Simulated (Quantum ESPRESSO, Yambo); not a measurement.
# Quasiparticle gap of BeTe (F-43m) in Yambo, part 3 of 3

How does a plane-wave GW calculation on BeTe (F-43m) run from the first input to the gap?

Quantum ESPRESSO 7.5 and Yambo 5.3.0; PBE and many-body steps on it, plane waves. Known limits of the many-body steps: not at the basis limit; no spin-orbit coupling; coarse k mesh.

So far. Step 3 (Bands along the symmetry lines): The gap is 2.027 eV, as in the run before at this level. Step 4 (Empty states on the mesh, 4×4×4 mesh, 117 bands): On this mesh the gap is 2.027 eV.

## (6) Screening and self-energy, 4×4×4 mesh, 117 bands, screening to 163.3 eV

Now the one-shot GW correction: screening in the RPA, then the self-energy of the levels asked for.

This step: G0W0 on PBE, plane waves, norm-conserving pseudopotentials.

gw1.in

```
HF_and_locXC
gw0
dyson
ppa
em1d
rim_cut
RandQpts= 1000000
RandGvec= 1 RL
EXXRLvcs= 88 Ry
VXCRLvcs= 352 Ry
Chimod= "HARTREE"
% BndsRnXp
 1 | 117 |
%
NGsBlkXp= 12 Ry
% LongDrXp
 1 | 1 | 1 |
%
% GbndRnge
 1 | 117 |
%
DysSolver= "n"
ExtendOut
PPAPntXp= 27.21138 eV
% QPkrange
 1 | 1 | 13 | 16 |
 7 | 7 | 13 | 16 |
%
```

Command:

```sh
$ OMP_NUM_THREADS=1 mpirun -n 4 yambo -F gw1.in -J gw1 -C gw1 > gw1.log
```

Output:

```text
 Yambo, version 5.3.0

 [02] CORE Variables Setup
 =========================

  [... cell, symmetries and grids as in the set-up ...]

  [02.05] Energies & Occupations
  ==============================

  [X] === General ===
  [X] Electronic Temperature                        :  0.000000  0.000000 [eV K]
  [X] Bosonic    Temperature                        :  0.000000  0.000000 [eV K]
  [X] Finite Temperature mode                       : no
  [X] El. density                                   :  0.61673E+24 [cm-3]
  [X] Fermi Level                                   :  8.438418 [eV]

  [X] === Gaps and Widths ===
  [X] Conduction Band Min                           :  2.026900 [eV]
  [X] Valence Band Max                              :  0.000000 [eV]
  [X] Filled Bands                                  :  14
  [X] Empty Bands                                   :   15  117
  [X] Direct Gap                                    :  3.644779 [eV]
  [X] Direct Gap localized at k                     :  1
  [X] Indirect Gap                                  :  2.026900 [eV]
  [X] Indirect Gap between kpts                     :   1   7
  [X] Last valence band width                       :  3.120670 [eV]
  [X] 1st conduction band width                     :  3.269928 [eV]

 [03] Transferred momenta grid and indexing
 ==========================================

 IBZ Q-points                                      :   8
 BZ  Q-points                                      :   64

 K/Q-points units:
 rlu = crystal or reduced units; cc = cartesian coordinates; iku = interal k-units

 Q [1]          [rlu]:  0.000000  0.000000  0.000000
 Q [2]          [rlu]:  0.54651E-16  0.26895E-16  0.25000
 Q [3]          [rlu]: -0.10930E-15 -0.53790E-16 -0.50000
 Q [4]          [rlu]:  0.45585E-17  0.25000      0.25000
 Q [5]          [rlu]:  0.71568E-16  0.25000      0.50000
 Q [6]          [rlu]:  0.40755E-16  0.25000     -0.25000
 Q [7]          [rlu]: -0.91171E-17 -0.50000     -0.50000
 Q [8]          [rlu]:  0.250000 -0.500000 -0.250000

 [04] Coloumb potential Random Integration (RIM)
 ===============================================

  [04.01] RIM initialization
  ==========================

  * Diagonal components only detected *

  8 x (sBL volume)        :  0.101203 [a.u.]
  sBZ random points       :  1000000
  Points outside the sBZ  :   7968281
  RL volume               :  0.809622 [a.u.]
  Integrated volume       :  0.812845 [a.u.]

  [04.02] RIM integrals
  =====================

  Gamma point sphere radius             :  0.084531 [a.u.]
  Points outside the sphere             :   800476
  [Int_sBZ(q=0) 1/q^2]*(Vol_sBZ)^(-1/3) =:  7.776341
                                 should be <:  7.795600

  Summary of Coulomb integrals for non-metallic bands |Q|[au] RIM/Bare

  Q [1] 0.100000E-4 0.997530 * Q [2] 0.254239 1.068480
  Q [4] 0.293569 1.066792 * Q [6] 0.415170 1.029814
  Q [5] 0.486830 1.022655 * Q [3] 0.508477 1.020683
  Q [7] 0.587139 1.017590 * Q [8] 0.656441 1.014612

 [05] Dipoles
 ============

  [05.01] Setup: observables and procedures
  =========================================

 [06] Dynamic Dielectric Matrix (PPA)
 ====================================

 [WR./gw1//ndb.pp]---------------------------------------------------------------
  Brillouin Zone Q/K grids (IBZ/BZ)                :    8   64    8   64
  RL vectors                                       :   5209 [WF]
  Coulomb cutoff potential                         : none
  Electronic Temperature                           :  0.000000 [K]
  Bosonic    Temperature                           :  0.000000 [K]
  PPA    diel. fun.  energies                      : Perdew, Burke & Ernzerhof(X)+Perdew, Burke & Ernzerhof(C)
  wavefunctions                                    : Perdew, Burke & Ernzerhof(X)+Perdew, Burke & Ernzerhof(C)
  Global Gauge                                     : length
  X matrix size                                    :  229
  X band range                                     :    1  117
  X e/h energy range                               : -1.000000 -1.000000 [eV]
  X Time ordering                                  : R
  X Hxc Kernel                                     : HARTREE
  X Drude frequency                                :  0.000000  0.000000
  X poles                                          :  100.0000 [o/o]
  RL vectors in the sum                            :   5209
  [r,Vnl] included                                 : yes
  Field direction                                  :  0.577350E-5  0.577350E-5  0.577350E-5
  BZ energy Double Grid                            : no
  BZ energy DbGd points                            : 0
  BZ Q point size factor                           : -1.000000
  X Optical Averaged directions                    : none

 [07] Local Exchange-Correlation + Non-Local Fock
 ================================================

 [VXC] Plane waves :   34327
 [EXS] Plane waves :   4285

 QP @ state[ 1 ] K range:  1  1
 QP @ state[ 1 ] b range:  13  16
 QP @ state[ 2 ] K range:   7   7
 QP @ state[ 2 ] b range:  13  16

 [xc] Functional : Perdew, Burke & Ernzerhof(X)+Perdew, Burke & Ernzerhof(C)
 [xc] LIBXC used to calculate xc functional
  PP Number of Atomic Species                      :  2
  NLCC RL compoments                               :   34327
  PP Number of Atomic Species                      :  2
  NLCC RL compoments                               :   34327

 [xc] E_xc :  -22.86069 [Ha]
      E_xc :  -45.72138 [Ry]

  Local XC kind (lXC) : Perdew, Burke & Ernzerhof(X)+Perdew, Burke & Ernzerhof(C)
  Non-Local XC kind (nlXC) : Hartree-Fock

  Corrections @ K [1] :  [eV]
 <13|nlXC|13> = -15.11880 -0.66376E-17 <13|lXC|13> = -13.37048 -0.18882E-15
 <14|nlXC|14> = -15.11873  0.12259E-17 <14|lXC|14> = -13.37048  0.18883E-15
 <15|nlXC|15> = -5.917436 -0.23129E-17 <15|lXC|15> = -10.43562 -0.94401E-16
 <16|nlXC|16> = -5.917939 -0.29569E-17 <16|lXC|16> = -10.43561 -0.23602E-16

  Corrections @ K [7] :  [eV]
 <13|nlXC|13> = -14.62231 -0.34189E-16 <13|lXC|13> = -11.87648  0.14161E-15
 <14|nlXC|14> = -14.62238 -0.10421E-16 <14|lXC|14> = -11.87648 -0.94410E-16
 <15|nlXC|15> = -5.120957 -0.10391E-17 <15|lXC|15> = -8.959031  0.23577E-16
 <16|nlXC|16> = -5.810337  0.27495E-18 <16|lXC|16> = -9.791950  0.58989E-16

 [08] Dyson equation: Newton solver
 ==================================

  [08.01] G0W0 (W PPA)
  ====================

  [  GW  ] Bands range     :    1  117
  [GW/PPA] G damping       :  0.100000 [eV]

  QP @ state[ 1 ] K range:  1  1
  QP @ state[ 1 ] b range:  13  16
  QP @ state[ 2 ] K range:   7   7
  QP @ state[ 2 ] b range:  13  16

   Sc/G bands                                       :    1  117
   Sc/G damping                                     :  0.100000 ev
   Sc bands terminator                              : no
   Sx RL components                                 :   4285

   QP @ state[ 1 ] K range                          :  1  1
   QP @ state[ 1 ] b range                          :  13  16
   QP @ state[ 2 ] K range                          :   7   7
   QP @ state[ 2 ] b range                          :  13  16
   GF energies kind                                 : Perdew, Burke & Ernzerhof(X)+Perdew, Burke & Ernzerhof(C)
   GF WF`s kind                                     : Perdew, Burke & Ernzerhof(X)+Perdew, Burke & Ernzerhof(C)
   Xs energies kind                                 : Perdew, Burke & Ernzerhof(X)+Perdew, Burke & Ernzerhof(C)
   Xs WF`s kind                                     : Perdew, Burke & Ernzerhof(X)+Perdew, Burke & Ernzerhof(C)

 [11] Game Over & Game summary
```

Numbers from this step:

```
G0W0 gap on the points computed              : 2.807 eV
starting gap on the mesh                     : 2.027 eV
k of the valence top                         : 0, 0, 0
k of the conduction bottom                   : 0, -0.5, -0.5
least direct G0W0 gap on the computed points : 4.682 eV
Z at the valence top                         : 0.8055
Z at the conduction bottom                   : 0.8175
```

The gap on the mesh goes from 2.03 eV to 2.81 eV, a correction of +0.78 eV.

Limits: finite bands, cutoff and mesh; no spin-orbit coupling; coarse k mesh. v1 is the top filled band, c1 the lowest empty one. The levels before and after the correction (eV, zero at the valence-band top of each column):

```tsv
	conduction bottom	valence top
Kohn-Sham	2.03	0.00
G0W0	2.81	0.00
```

```tsv
	level	energy (eV)
Kohn-Sham	Γ v2-v1	0.000
Kohn-Sham	Γ c1-c2	3.645
Kohn-Sham	(0 -0.5 -0.5) v2-v1	-2.578
Kohn-Sham	(0 -0.5 -0.5) c1	2.027
Kohn-Sham	(0 -0.5 -0.5) c2	2.711
G0W0	Γ v2-v1	0.000
G0W0	Γ c1-c2	4.683
G0W0	(0 -0.5 -0.5) v2-v1	-2.767
G0W0	(0 -0.5 -0.5) c1	2.807
G0W0	(0 -0.5 -0.5) c2	3.577
```

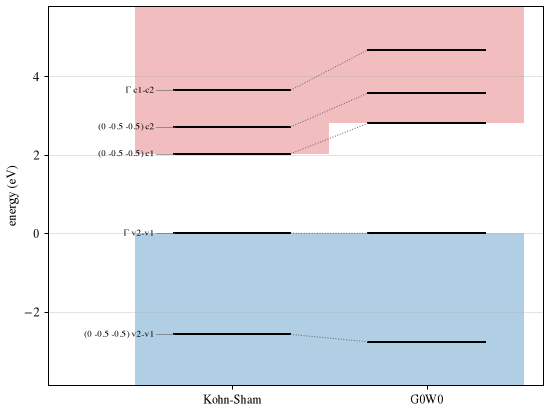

Levels before and after the correction. Shaded: valence and conduction bands.

## (7) Where the time went

Times are wall times on the hardware named with each run, good to a factor of about two.

```tsv
step	time	memory (GiB)
ground state	7 s	0.27
bands along the symmetry lines	5.7 s	0.24
empty states on the mesh	9.9 s	0.37
```

## (8) Summary of results

```json
{
  "PBE gap": "2.03 eV, indirect",
  "G0W0 gap on the mesh": "2.81 eV",
  "GW settings": "4×4×4 mesh, 117 bands, screening to 163.3 eV, Godby-Needs plasmon pole",
  "known limits": "not at the basis limit; no spin-orbit coupling; coarse k mesh"
}
```

**Reading.** G0W0 moves the gap on the mesh from 2.03 eV to 2.81 eV (+0.78 eV), with Z of 0.81 and 0.82 at the edges. Only 2 of the mesh's irreducible points were corrected, so a valley elsewhere could overtake. The dearest step here is «screening and self-energy». Against experiment, by G0W0@PBE: the gap of 2.81 eV lies +0.01 eV from the measured 2.8 eV (indirect, quoted 1997); the gap of 2.81 eV lies +0.11 eV from the measured 2.7 eV (indirect, quoted 1997). The calculation has static nuclei and no excitons; a measured gap holds zero-point and thermal motion, which mostly lowers it. With atoms this heavy the missing spin-orbit coupling can matter too. Bands and cutoff are finite, so the gap is not at the basis limit. The miss can reach some tenths of an eV and take either sign; the mesh is an error of its own. In the G0W0 run levels were corrected at 2 k points alone, so a gap called «on the mesh» is the least over those, and an edge elsewhere would be missed. The 4×4×4 mesh is coarse for this cell, which bears on the long-range parts of exchange and screening.

[Paths, hosts, dates, memory and timing lines, banners, echoed tables and standing remarks are left out of the program output.]

[Logs are printed without paths, hosts, clocks, repeated set-up lines and the standing remarks that a program may print on its own settings, such as how far it seeks lower states.]

[Runs of the session that timed out or met a known fault of the program may be left out.]

[Hosts, paths, dates, database ids (printed as entryN), source tags and the programs' standing remarks are cut or masked in the printed files.]
